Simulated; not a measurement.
# Relaxation around Ta on the Sn site in SnO₂

Ta on the Sn site in SnO₂, a crystal with space group P4₂/mnm: charge state −1, in a supercell of 72 atoms. The atoms were relaxed with r²SCAN.

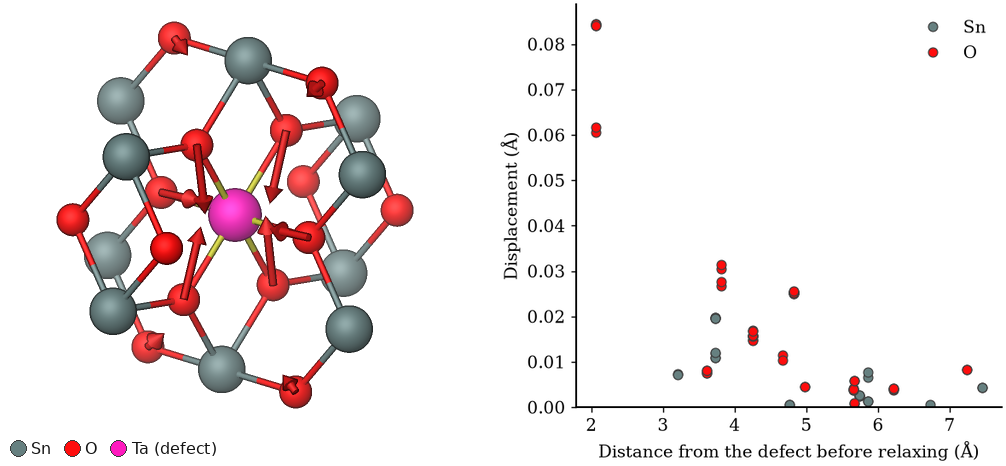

Left: the surroundings of the defect before relaxing, with arrows 18 times as long as the displacements. Right: how far each other atom moves.

The nearest neighbours of the Ta atom are six O. Their distance from it shrinks from 2.06 to 1.99 Å on average. The largest displacement of another atom is 0.08 Å; beyond 4.8 Å, half the shortest distance between a defect and its periodic image, no atom moves by more than 0.03 Å.

Run time: 3.3 min on 4 threads of Arm Neoverse V2, shared host (relaxation of atoms, r2SCAN, TaSn23O48, 72 atoms, charge -1, k-mesh 1×1×1, cutoff 500 eV).
